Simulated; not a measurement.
**A series of single points on InSe**

System: InSe (P-1, 8 atoms in the cell).
Method: DFT PBEsol, scalar-relativistic, plane waves, PAW, PAW set soft_1, no spin polarisation.

The 5 runs differ only in the geometry, by a shift of atoms along one path in a fixed cell. The shift s is measured from run 3: In3 moves along the Cartesian direction (0.00, −1.00, 0.00), and In1, In2, In4, Se5, Se6, Se7 and Se8 with it in fixed proportion. The structure derives from an entry of the Crystallography Open Database.

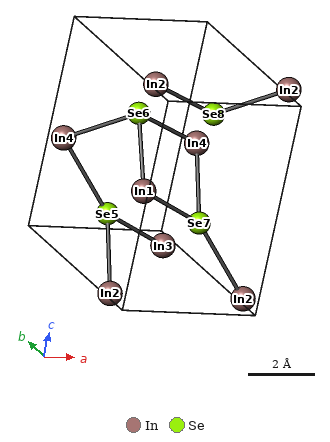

Figure 1. The structure of run 3 (ball-and-stick view of the cell of the calculation, seen at an oblique angle; atoms are numbered from 1 in the order of the input).

### Input of run 3
```yaml
crystal:
  lattice:
    - [0.0, -4.1107370887, 0.0]
    - [-5.8757745962, 2.0553685443, 0.0050495376]
    - [3.2103428449, 0.0, -8.5407466019]
  atoms:
    - { symbol: In, position: [0.1837291856, 0.2612000554, 0.4686283253] }
    - { symbol: In, position: [0.0447092843, 0.1956768844, 1.0024979793] }
    - { symbol: In, position: [0.8162708144, 0.7387999446, 0.0313716747] }
    - { symbol: In, position: [0.9552907157, 0.8043231156, 0.4975020207] }
    - { symbol: Se, position: [0.2942054839, 0.6717155617, 0.1977532374] }
    - { symbol: Se, position: [0.39642976, 0.7095549261, 0.6648231926] }
    - { symbol: Se, position: [0.7057945161, 0.3282844383, 0.3022467626] }
    - { symbol: Se, position: [0.60357024, 0.2904450739, 0.8351768074] }
basis:
  ecutwfc: 420
kpoints:
  mp_grid: { grid: [8, 8, 4] }
hamiltonian:
  xc: pbesol
  pseudopotentials: { kind: paw, paw: { folder: soft_1 } }
scf:
  occupations: { method: gaussian, width: 0.05 }
output:
  forces: true
  stress: true
  eigenvalues: true
```

Command:
```bash
dft run input.yaml --threads 4 --pin off --max-ram 8192MiB --backend cpu --events-out ev --progress --plain --runs-dir out
```

Lattice vectors (Å) and fractional positions of run 3:
```
   0.000000   -4.110737    0.000000
  -5.875775    2.055369    0.005050
   3.210343    0.000000   -8.540747
In  0.183729  0.261200  0.468628
In  0.044709  0.195677  1.002498
In  0.816271  0.738800  0.031372
In  0.955291  0.804323  0.497502
Se  0.294205  0.671716  0.197753
Se  0.396430  0.709555  0.664823
Se  0.705795  0.328284  0.302247
Se  0.603570  0.290445  0.835177
```

Run 2 differs from it as follows:
```diff
-    - { symbol: In, position: [0.1837291856, 0.2612000554, 0.4686283253] }
-    - { symbol: In, position: [0.0447092843, 0.1956768844, 1.0024979793] }
-    - { symbol: In, position: [0.8162708144, 0.7387999446, 0.0313716747] }
-    - { symbol: In, position: [0.9552907157, 0.8043231156, 0.4975020207] }
-    - { symbol: Se, position: [0.2942054839, 0.6717155617, 0.1977532374] }
-    - { symbol: Se, position: [0.39642976, 0.7095549261, 0.6648231926] }
-    - { symbol: Se, position: [0.7057945161, 0.3282844383, 0.3022467626] }
-    - { symbol: Se, position: [0.60357024, 0.2904450739, 0.8351768074] }
+    - { symbol: In, position: [0.2102937646, 0.2612000554, 0.4686283253] }
+    - { symbol: In, position: [0.0181447053, 0.1956768844, 1.0024979793] }
+    - { symbol: In, position: [0.7897062354, 0.7387999446, 0.0313716747] }
+    - { symbol: In, position: [0.9818552947, 0.8043231156, 0.4975020207] }
+    - { symbol: Se, position: [0.2733793354, 0.6717155617, 0.1977532374] }
+    - { symbol: Se, position: [0.4172559085, 0.7095549261, 0.6648231926] }
+    - { symbol: Se, position: [0.7266206646, 0.3282844383, 0.3022467626] }
+    - { symbol: Se, position: [0.5827440915, 0.2904450739, 0.8351768074] }
```

### Results, with one run withheld

```tsv
run	shift s of In3 (Å)	free energy per atom, from the lowest run given (meV)	pressure (GPa)	gap on the mesh (eV)	force along the path (eV/Å)
1	−0.3276	109.97	3.79	0.55	3.195
2	−0.1092	?	?	?	?
3	0.0000	17.31	1.32	0.79	1.278
4	0.1092	4.30	0.94	0.83	0.631
5	0.2184	0.00	0.81	0.83	0.000
```

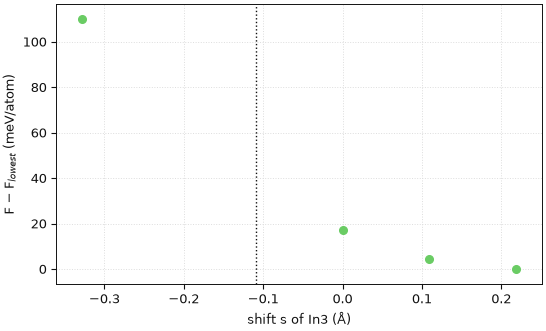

Figure 2. Free energy per atom of the runs given; the dotted line marks run 2.

What should run 2 give?

A quadratic polynomial in the coordinate, fitted to the 4 runs given, misses them by at most 0.06 meV per atom. With x = s − 0.0000, it reads F = 17.348 − 160.68 x + 372.51 x² (meV per atom). At run 2 it gives 39.34 meV per atom, and the run itself gives 39.28. The slope of the fit gives a force −dF/ds of 1.936 eV/Å along the path (summed over the atoms that move), and the printed forces give 1.942 eV/Å. The fit has its minimum at s = 0.2157 Å. The gap on the mesh goes, without turning, from 0.55 eV in run 1 to 0.83 eV in run 5; run 2 has 0.72 eV. These are gaps of this functional on this mesh, which can miss the band edges; they aren't the measured gap.

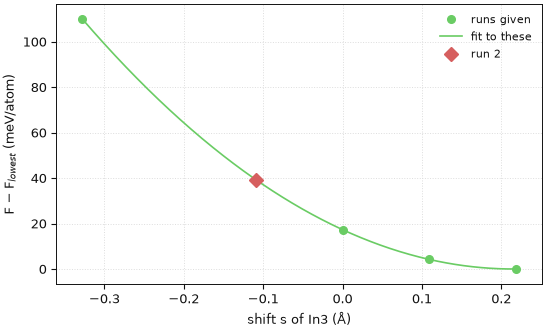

Figure 3. The fit and the withheld run.

### Output, shortened to warnings, some set-up lines, iterations and results (run 2)
```
Warning: [file] the record states the generating functional pbe (its physics header spells it `PBE`), which answers neither for hamiltonian.xc's functional nor for the pbesol family's — results may be inconsistent (PPs are generated against a specific XC)
Warning: [file] the record states the generating functional pbe (its physics header spells it `PBE`), which answers neither for hamiltonian.xc's functional nor for the pbesol family's — results may be inconsistent (PPs are generated against a specific XC)
Basis set: ecut = 420 eV, 4031 PW (Γ), exchange–correlation on 60×90×128 points (8 copies of the dense FFT grid, shifted against one another)
Symmetry: 2 space group operations
k-points: 132 of 256
Initial density: superposition of atomic densities (chi_scale 0.1, normalization cell, long waves kept (reshape's long-wave potential 0.06 eV rms))
[...]
SCF iter   1: F=—  HF=-43803.821951 eV  |F-HF|=—  |Δ(HF+E_count)|=         —  Δρ=4.07e-2  dr2=5.69e0  ethr=3.10e-3  ⟨swp⟩=6.1  Hψ=35449  notcnv=0  defer=21
SCF iter   2: F=—  HF=-43802.365302 eV  |F-HF|=—  |Δ(HF+E_count)|=    1.46e0  Δρ=1.86e-2  dr2=1.11e0  ethr=3.10e-3  ⟨swp⟩=3.9  Hψ=17102  notcnv=0  defer=687
SCF iter   3: F=—  HF=-43801.970954 eV  |F-HF|=—  |Δ(HF+E_count)|=   3.94e-1  Δρ=3.36e-3  dr2=2.35e-2  ethr=9.61e-4  ⟨swp⟩=4.0  Hψ=17809  notcnv=0  defer=687
SCF iter   4: F=—  HF=-43801.965904 eV  |F-HF|=—  |Δ(HF+E_count)|=   5.05e-3  Δρ=1.12e-3  dr2=3.88e-3  ethr=2.03e-5  ⟨swp⟩=2.0  Hψ=18197  notcnv=0  defer=338
SCF iter   5: F=—  HF=-43801.966040 eV  |F-HF|=—  |Δ(HF+E_count)|=   1.36e-4  Δρ=3.79e-4  dr2=3.99e-4  ethr=3.34e-6  ⟨swp⟩=2.0  Hψ=16162  notcnv=0  defer=338
SCF iter   6: F=—  HF=-43801.966096 eV  |F-HF|=—  |Δ(HF+E_count)|=   5.57e-5  Δρ=9.95e-5  dr2=2.82e-5  ethr=3.44e-7  ⟨swp⟩=2.0  Hψ=16162  notcnv=0  defer=338
SCF iter   7: F=—  HF=-43801.966121 eV  |F-HF|=—  |Δ(HF+E_count)|=   2.50e-5  Δρ=2.76e-5  dr2=1.92e-6  ethr=2.43e-8  ⟨swp⟩=2.0  Hψ=16261  notcnv=0  defer=338
SCF iter   8: F=—  HF=-43801.966123 eV  |F-HF|=—  |Δ(HF+E_count)|=   1.45e-6  Δρ=6.89e-6  dr2=1.57e-7  ethr=1.65e-9  ⟨swp⟩=2.0  Hψ=13522  notcnv=0  defer=338
SCF iter   9: F=-43801.966123 eV  HF=-43801.966123 eV  |F-HF|=1.51e-9  |Δ(HF+E_count)|=   7.63e-8  Δρ=1.88e-6  dr2=9.99e-9  ethr=8.62e-11  ⟨swp⟩=9.9  Hψ=38645  notcnv=0
SCF 1 converged in 9 iterations: F = -43801.966123 eV  dr2 = 9.99e-9
SCF converged after 9 iterations
Free energy (F): -43801.966123 eV
Harris-Foulkes:  -43801.966123 eV  (|F-HF|=1.51e-9)
Internal energy: -43801.966123 eV  (E = F + TS)
E sigma→0 (E₀):  -43801.966123 eV
Fermi energy:    8.792975 eV
--- Per-component energies (eV) ---
  E_band       = -1676.135852
  E_kinetic    = 1319.631439
  E_local      = -15504.890350  (includes V_loc(G=0)·N_el)
  E_nonlocal   = -96.035391
  E_hartree    = 7595.479116
  E_xc         = -906.630459
  E_vxc        = -721.819111  (∫ρ·V_xc dr)
  E_paw        = -24895.976283  (= ΣΔE_a)
  E_vpaw       = -1863.980696  (= ΣTr[D̂ρ^β])
  E_aug_tail   = -0.000976  (compensation charges beyond the density's cutoff)
  E_ewald      = -11318.520640
  E_core_change = 4.977421  (= ΣΔE_core)
  E_smearing   = -0.000000  (= −TS)
  E_closure    = 0.000000  (closes the sum)
  Σ components = -43801.966123   (vs F -43801.966123, Δ=0.00e0)
--- Forces (eV/Å), atoms counted from 1 ---
  atom   1  In     0.36166824     0.30083165    -0.16035820
  atom   2  In    -0.08084643    -0.24020008     0.40584339
  atom   3  In    -0.36166824    -0.30083165     0.16035820
  atom   4  In     0.08084643     0.24020008    -0.40584339
  atom   5  Se    -0.52340454    -0.56247019     0.44905784
  atom   6  Se    -0.01588261    -0.01377696    -0.02419380
  atom   7  Se     0.52340454     0.56247019    -0.44905784
  atom   8  Se     0.01588261     0.01377696     0.02419380
  max |Σ_I F_I| component: 2.78e-17 eV/Å
--- Stress (GPa, compression-positive) ---
        2.072757       0.964120      -0.272673
        0.964120       1.416427      -1.456637
       -0.272673      -1.456638       2.327038
  P = ⅓ Tr σ = 1.9387 GPa (19.387 kbar)
```

Warnings of the run: the PAW datasets were made with another functional.

Timing: 5 timed runs behind this (PBEsol single point; inputs of 8 atoms) took 15 to 26 s of wall time each (median 25 s), on 4 threads of Arm Neoverse V2. The hosts were shared with other jobs. The program was a development build.
